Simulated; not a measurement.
# CH5F3Si2: a spread of methods and bases

Aim: run CH5F3Si2 under a spread of inputs, and see what each costs and gives.

Program: an electronic-structure code, Gaussian basis. Level of theory: the settings change from run to run. These are calculated values, not measurements.

**1. The geometry**

An earlier PBE0-D4 in a triple-zeta def2 set relaxation fixed the geometry.

SMILES `F[SiH2]C[SiH](F)F`, 11 atoms, charge 0, spin multiplicity 1.

Atoms are counted from 1 here; the program's logs count them from 0.

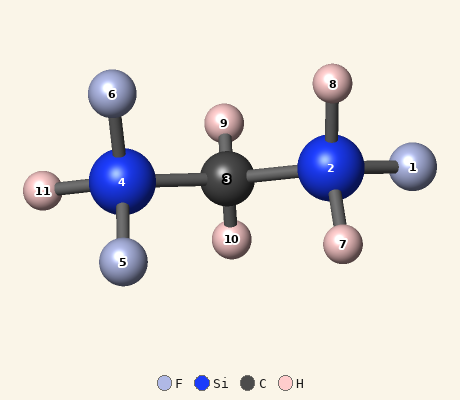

The geometry (fluorine light blue, silicon blue, carbon dark grey, hydrogen pink); atoms are numbered from 1 in the order of the file.

**2. wB97X/def2-SVPD**

This run has high accuracy.

The input, in.yaml:

```yaml
crystal:
  periodic: [false, false, false]
  atoms:
    - {symbol: F, position_ang: [-0.349939, 2.047160, -2.031970]}
    - {symbol: Si, position_ang: [0.147928, 1.453487, -0.629512]}
    - {symbol: C, position_ang: [-0.367466, -0.334147, -0.539998]}
    - {symbol: Si, position_ang: [0.080158, -1.270627, 0.980221]}
    - {symbol: F, position_ang: [1.657419, -1.245243, 1.175421]}
    - {symbol: F, position_ang: [-0.557656, -0.558994, 2.250338]}
    - {symbol: H, position_ang: [1.622194, 1.585816, -0.584848]}
    - {symbol: H, position_ang: [-0.491144, 2.246907, 0.445244]}
    - {symbol: H, position_ang: [-1.457307, -0.383099, -0.653812]}
    - {symbol: H, position_ang: [0.069536, -0.860416, -1.397419]}
    - {symbol: H, position_ang: [-0.353723, -2.680853, 0.986335]}
basis:
  gaussian: {orbitals: def2-SVPD}
hamiltonian: {xc: {name: wB97X}}
accuracy: high
output: {forces: true}
```

The run is started by

```console
> dft run in.yaml --threads 4 --pin off --events-out ev --progress --plain --max-ram 10444MiB
```

What it wrote, shortened:

```text
Functional definition: wB97X
  name "wB97X"
  cite "Chai & Head-Gordon, J. Chem. Phys. 128, 084106 (2008) doi:10.1063/1.2834918"
  cite "Becke, J. Chem. Phys. 107, 8554 (1997) doi:10.1063/1.475007"
[...]
  # The coefficients of nought are those of the uniform gas.
[...]
      + exact_x_lr(omega)
[...]
      + integral(e_c_pw_opposite_spin*poly(b97_u_opposite, 1, cos1, cos2, cos3, cos4))
3504 factors; integrals over basis functions are off by at most 3.4e-9 eV
658 factors; integrals over basis functions are off by at most 2.2e-9 eV
[...]
mean field -25016.07785569 eV, -919.3239046899 hartree, gradient 3.7e-8 eV, S^2 0.000000; 0 other end points of the search recorded, 0 dependent functions left out
[...]
reference -25016.07785107 eV, -919.3239045204 hartree; 33, 33 occupied and 144, 144 virtual orbitals, 3504 factors
Total energy: -25016.07785107 eV, -919.3239045204 hartree
Atom 0 at    -0.349939     2.047160    -2.031970 Å, force    -0.448180     0.529723    -1.259182 eV/Å
Atom 1 at     0.147928     1.453487    -0.629512 Å, force     0.463783    -0.454660     1.243117 eV/Å
Atom 2 at    -0.367466    -0.334147    -0.539998 Å, force     0.062184     0.064902     0.086796 eV/Å
Atom 3 at     0.080158    -1.270627     0.980221 Å, force    -0.845120    -0.699609    -1.295297 eV/Å
Atom 4 at     1.657419    -1.245243     1.175421 Å, force     1.450657     0.036091     0.195861 eV/Å
Atom 5 at    -0.557656    -0.558994     2.250338 Å, force    -0.568783     0.662053     1.176076 eV/Å
Atom 6 at     1.622194     1.585816    -0.584848 Å, force     0.087971     0.013278    -0.013847 eV/Å
Atom 7 at    -0.491144     2.246907     0.445244 Å, force    -0.047652     0.055354     0.052208 eV/Å
Atom 8 at    -1.457307    -0.383099    -0.653812 Å, force    -0.219961    -0.024343    -0.029790 eV/Å
Atom 9 at     0.069536    -0.860416    -1.397419 Å, force     0.076767    -0.116797    -0.174273 eV/Å
Atom 10 at    -0.353723    -2.680853     0.986335 Å, force    -0.011666    -0.065993     0.018330 eV/Å
Dipole moment:    -0.157033    -0.274871    -0.147816 e Å
```

Wall time 22 s (4 threads of Intel Xeon at 2.60GHz, shared host); peak memory 1.5 GiB.

Largest force 1.697 eV/Å, dipole 1.68 D.

**3. B2PLYP/def2-TZVP**

Set apart from the defaults: a point charge of 1.00 e beside it.

in.yaml, as its differences from that of step 2:

```diff
@@ -15,5 +15,4 @@
 basis:
-  gaussian: {orbitals: def2-SVPD}
-hamiltonian: {xc: {name: wB97X}}
-accuracy: high
+  gaussian: {orbitals: def2-TZVP, point_charges: [{charge: 1.00, position_ang: [4.547, 0.126, -0.895]}]}
+hamiltonian: {xc: {name: B2PLYP}}
 output: {forces: true}
```

Launched as before.

What it wrote, shortened:

```text
Functional definition: B2PLYP
  name "B2PLYP"
  cite "Grimme, J. Chem. Phys. 124, 034108 (2006) doi:10.1063/1.2148954"
  cite "Becke, Phys. Rev. A 38, 3098 (1988) doi:10.1103/PhysRevA.38.3098"
  cite "Lee, Yang & Parr, Phys. Rev. B 37, 785 (1988) doi:10.1103/PhysRevB.37.785"
[...]
1504 factors; integrals over basis functions are off by at most 1.2e-3 eV
[...]
mean field -25013.34440284 eV, -919.2234521505 hartree, gradient 1.7e-6 eV, S^2 0.000000; 0 other end points of the search recorded, 0 dependent functions left out
14 core orbitals not correlated: weight in the atoms' cores, before any rotation towards them, 1.000 or more for the frozen orbitals, at most 0.000 for the correlated occupied ones
reference -25013.34457295 eV, -919.2234584021 hartree; 19, 19 occupied and 195, 195 virtual orbitals, 1504 factors
second order -37.07285922 eV of doubles, -0.00000000 eV of singles
[...]
Atom 1 at     0.147928     1.453487    -0.629512 Å, force    -0.867157     0.224988     0.054582 eV/Å
Atom 2 at    -0.367466    -0.334147    -0.539998 Å, force     0.301063     0.043676    -0.092157 eV/Å
Atom 3 at     0.080158    -1.270627     0.980221 Å, force    -1.059884    -0.439968     0.279172 eV/Å
Atom 4 at     1.657419    -1.245243     1.175421 Å, force     0.740452     0.135248    -0.114499 eV/Å
Atom 5 at    -0.557656    -0.558994     2.250338 Å, force     0.147543     0.028110    -0.096914 eV/Å
Atom 6 at     1.622194     1.585816    -0.584848 Å, force     0.205395    -0.077366    -0.042684 eV/Å
Atom 7 at    -0.491144     2.246907     0.445244 Å, force     0.262793    -0.083866    -0.117342 eV/Å
Atom 8 at    -1.457307    -0.383099    -0.653812 Å, force     0.078793     0.027232    -0.001219 eV/Å
Atom 9 at     0.069536    -0.860416    -1.397419 Å, force    -0.103182    -0.021536    -0.010192 eV/Å
Atom 10 at    -0.353723    -2.680853     0.986335 Å, force     0.140709     0.194144    -0.039607 eV/Å
Dipole moment:    -0.484024    -0.264506    -0.086697 e Å
```

Run time: 10 s. Hardware: 4 threads of Intel Xeon at 2.60GHz, shared host; peak memory 0.77 GiB.

Largest force 1.181 eV/Å, dipole 2.68 D.

**4. wB97X/STO-3G**

Options: atoms shaken by 0.15 Å, high accuracy.

The input, in.yaml:

```yaml
crystal:
  periodic: [false, false, false]
  atoms:
    - {symbol: F, position_ang: [-0.424502, 1.859665, -1.951117]}
    - {symbol: Si, position_ang: [0.142115, 1.195244, -0.809047]}
    - {symbol: C, position_ang: [-0.676687, -0.446858, -0.648345]}
    - {symbol: Si, position_ang: [0.111050, -1.387963, 0.847355]}
    - {symbol: F, position_ang: [1.554977, -1.263219, 1.263902]}
    - {symbol: F, position_ang: [-0.570663, -0.505187, 2.433691]}
    - {symbol: H, position_ang: [1.589677, 1.575326, -0.792895]}
    - {symbol: H, position_ang: [-0.489613, 2.318965, 0.530492]}
    - {symbol: H, position_ang: [-1.489262, -0.448162, -0.847610]}
    - {symbol: H, position_ang: [0.079744, -0.854566, -1.382921]}
    - {symbol: H, position_ang: [-0.425438, -2.734183, 0.960800]}
basis:
  gaussian: {orbitals: STO-3G}
hamiltonian: {xc: {name: wB97X}}
accuracy: high
output: {forces: true}
```

The command is unchanged.

What it wrote, shortened:

```text
Functional definition: wB97X
  name "wB97X"
  cite "Chai & Head-Gordon, J. Chem. Phys. 128, 084106 (2008) doi:10.1063/1.2834918"
  cite "Becke, J. Chem. Phys. 107, 8554 (1997) doi:10.1063/1.475007"
[...]
  # The coefficients of nought are those of the uniform gas.
[...]
      + exact_x_lr(omega)
[...]
      + integral(e_c_pw_opposite_spin*poly(b97_u_opposite, 1, cos1, cos2, cos3, cos4))
925 factors; integrals over basis functions are off by at most 3.4e-8 eV
291 factors; integrals over basis functions are off by at most 6.9e-10 eV
[...]
mean field -24703.30516943 eV, -907.8297204748 hartree, gradient 1.6e-8 eV, S^2 0.000000; 0 other end points of the search recorded, 0 dependent functions left out
[...]
reference -24703.30516736 eV, -907.8297203989 hartree; 33, 33 occupied and 10, 10 virtual orbitals, 925 factors
Total energy: -24703.30516736 eV, -907.8297203989 hartree
[...]
Atom 1 at     0.142115     1.195244    -0.809047 Å, force     1.850541     1.869443    13.558919 eV/Å
Atom 2 at    -0.676687    -0.446858    -0.648345 Å, force    27.613673    -1.256169     5.532621 eV/Å
Atom 3 at     0.111050    -1.387963     0.847355 Å, force   -10.673030     2.785483     4.331855 eV/Å
Atom 4 at     1.554977    -1.263219     1.263902 Å, force     6.188196     0.377698     0.424683 eV/Å
Atom 5 at    -0.570663    -0.505187     2.433691 Å, force     1.701655    -2.495052    -4.576356 eV/Å
Atom 6 at     1.589677     1.575326    -0.792895 Å, force    -0.612311    -1.589583     0.017829 eV/Å
Atom 7 at    -0.489613     2.318965     0.530492 Å, force     1.780349    -3.227589    -3.190050 eV/Å
Atom 8 at    -1.489262    -0.448162    -0.847610 Å, force   -21.443270    -0.693668    -5.171962 eV/Å
Atom 9 at     0.079744    -0.854566    -1.382921 Å, force    -2.456428    -0.814932    -0.461756 eV/Å
Atom 10 at    -0.425438    -2.734183     0.960800 Å, force     0.483674    -0.057169    -0.423374 eV/Å
Dipole moment:     0.307994    -0.485428    -0.523641 e Å
```

Run time: 5.5 s. Hardware: 4 threads of Intel Xeon at 2.60GHz, shared host.

Largest force 28.190 eV/Å, dipole 3.74 D.

**5. B97M-V/def2-mTZVP**

The input, in.yaml:

```yaml
crystal:
  periodic: [false, false, false]
  atoms:
    - {symbol: F, position_ang: [-0.349939, 2.047160, -2.031970]}
    - {symbol: Si, position_ang: [0.147928, 1.453487, -0.629512]}
    - {symbol: C, position_ang: [-0.367466, -0.334147, -0.539998]}
    - {symbol: Si, position_ang: [0.080158, -1.270627, 0.980221]}
    - {symbol: F, position_ang: [1.657419, -1.245243, 1.175421]}
    - {symbol: F, position_ang: [-0.557656, -0.558994, 2.250338]}
    - {symbol: H, position_ang: [1.622194, 1.585816, -0.584848]}
    - {symbol: H, position_ang: [-0.491144, 2.246907, 0.445244]}
    - {symbol: H, position_ang: [-1.457307, -0.383099, -0.653812]}
    - {symbol: H, position_ang: [0.069536, -0.860416, -1.397419]}
    - {symbol: H, position_ang: [-0.353723, -2.680853, 0.986335]}
basis:
  gaussian: {orbitals: def2-mTZVP}
hamiltonian: {xc: {name: B97M-V}}
output: {forces: true}
```

The command is unchanged.

What it wrote, shortened:

```text
Functional definition: B97M-V
  name "B97M-V"
  cite "Mardirossian & Head-Gordon, J. Chem. Phys. 142, 074111 (2015) doi:10.1063/1.4907719"
  cite "Becke, J. Chem. Phys. 107, 8554 (1997) doi:10.1063/1.475007"
  cite "Vydrov & Van Voorhis, J. Chem. Phys. 133, 244103 (2010) doi:10.1063/1.3521275"
  # Of w^i u^j: cxij and so on, Table III.
[...]
  gx(w, u) = cx00 + cx01*u + cx02*u^2 + (cx10 + cx11*u)*w
  gss(w, u) = css00 + css02*u^2 + css10*w + (css32*w^3 + css42*w^4)*u^2
  gos(w, u) = cos00 + cos01*u + cos03*u^3 + cos10*w + cos32*w^3*u^2
[...]
      + integral(e_c_pw_mod_opposite_spin*gos(b97_w_opposite, b97_u_opposite)) + vv10(b, c)
1261 factors; their error is unknown
[...]
mean field -25027.06608639 eV, -919.7277147200 hartree, gradient 3.5e-5 eV, S^2 0.000000; 0 other end points of the search recorded, 0 dependent functions left out
[...]
Atom 1 at     0.147928     1.453487    -0.629512 Å, force    -0.034289    -0.020480    -0.057516 eV/Å
Atom 2 at    -0.367466    -0.334147    -0.539998 Å, force     0.011590    -0.025536     0.040612 eV/Å
Atom 3 at     0.080158    -1.270627     0.980221 Å, force    -0.062499    -0.100873    -0.064312 eV/Å
Atom 4 at     1.657419    -1.245243     1.175421 Å, force     0.050864     0.017228     0.005124 eV/Å
Atom 5 at    -0.557656    -0.558994     2.250338 Å, force    -0.013794     0.037401     0.036682 eV/Å
Atom 6 at     1.622194     1.585816    -0.584848 Å, force     0.006989    -0.000083     0.020728 eV/Å
Atom 7 at    -0.491144     2.246907     0.445244 Å, force     0.011631    -0.001896     0.018443 eV/Å
Atom 8 at    -1.457307    -0.383099    -0.653812 Å, force     0.137647    -0.012713    -0.059861 eV/Å
Atom 9 at     0.069536    -0.860416    -1.397419 Å, force    -0.118043     0.067438     0.064553 eV/Å
Atom 10 at    -0.353723    -2.680853     0.986335 Å, force     0.012766     0.028942     0.007970 eV/Å
Dipole moment:    -0.158321    -0.258349    -0.160786 e Å
```

Run time: 4.4 s. Hardware: 4 threads of Intel Xeon at 2.60GHz, shared host.

Largest force 0.151 eV/Å, dipole 1.65 D.

**6. BHLYP/cc-pVTZ**

Options: charge +1, multiplicity 2, restricted open-shell orbitals, D3(BJ) dispersion.

in.yaml, as its differences from that of step 5:

```diff
@@ -15,4 +15,5 @@
 basis:
-  gaussian: {orbitals: def2-mTZVP}
-hamiltonian: {xc: {name: B97M-V}}
-output: {forces: true}
+  gaussian: {orbitals: cc-pVTZ}
+total_charge: 1
+magnetization: {spin_polarized: false, initial_magnetization: 1}
+hamiltonian: {xc: {name: BHLYP}, dispersion: d3bj}
```

Launched as before.

What it wrote:

```text
Functional definition: BHLYP
  name "BHLYP"
  cite "Becke, J. Chem. Phys. 98, 1372 (1993) doi:10.1063/1.464304"
  cite "Becke, Phys. Rev. A 38, 3098 (1988) doi:10.1103/PhysRevA.38.3098"
  cite "Lee, Yang & Parr, Phys. Rev. B 37, 785 (1988) doi:10.1103/PhysRevB.37.785"
  parameter a = 0.5
  exchange = (1 - a)*b88_x + a*exact_x
  correlation = lyp_c
1637 factors; their error is unknown
mean field evaluation 1: about -25005.7456 eV, gradient 8.9e1 eV
mean field evaluation 2: about -24997.1159 eV, gradient 1.1e2 eV
mean field evaluation 4: about -25016.8740 eV, gradient 2.0e1 eV
mean field evaluation 8: about -25019.0844 eV, gradient 1.1e0 eV
mean field evaluation 16: about -25019.2943 eV, gradient 2.1e-2 eV
mean field evaluation 32: about -25019.0951 eV, gradient 1.1e0 eV
mean field -25019.29429078 eV, -919.4421064992 hartree, gradient 2.1e-5 eV, S^2 0.750000; 6 other end points of the search recorded, 0 dependent functions left out
reference -25019.29447254 eV, -919.4421131791 hartree; 33, 32 occupied and 225, 226 virtual orbitals, 1637 factors
Total energy: -25019.65319102 eV, -919.4552958400 hartree
```

Wall time 12 s (4 threads of Intel Xeon at 2.60GHz, shared host); peak memory 0.91 GiB.

(Continued in part 2 of 2.)
